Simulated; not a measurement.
# How the field shapes the ³³S line of ZnS

Wurtzite-2H (ZnS), hexagonal, space group P6₃mc (No. 186). The field gradients at the nuclei come from a PBE calculation by the program. ³³S has spin 3/2. Drawn is its central transition under fast spinning, to second order in the quadrupolar coupling, with 0.25 ppm of broadening; dotted lines mark the isotropic shift.

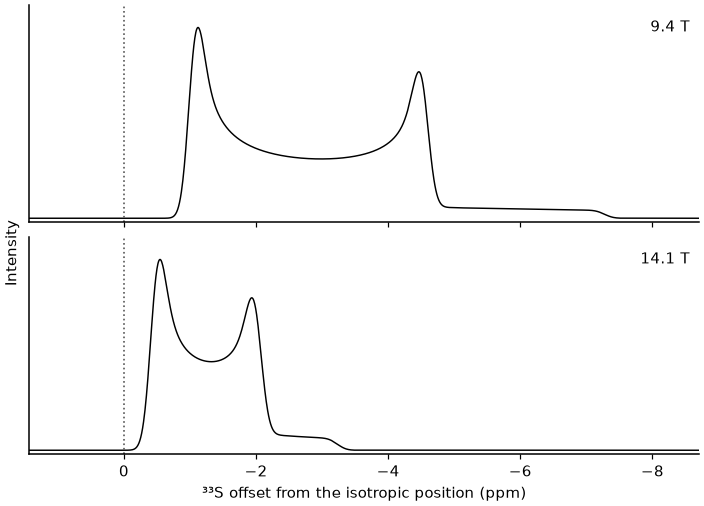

| site | neighbours | atoms in the computed cell | C_Q (MHz) | η |
| --- | --- | --- | --- | --- |
| S | four Zn at 2.33 Å | 2 | 0.33 | 0.00 |

The steps and horns of the line aren't separate sites; they belong to crystallites turned differently against the field. The second-order effect pulls the line to the right of its isotropic position, the centre of gravity of S by 2.9 ppm at 9.4 T and by 1.3 ppm at 14.1 T. In ppm it falls with the square of the field, so the width shrinks by the same factor, 2.2.

The run (SCF and fields at the nuclei, PBE, ZnS, 4 atoms, k-mesh 8×8×5, cutoff 420 eV) took 1.4 s on 4 threads of Arm Neoverse V1, shared host.
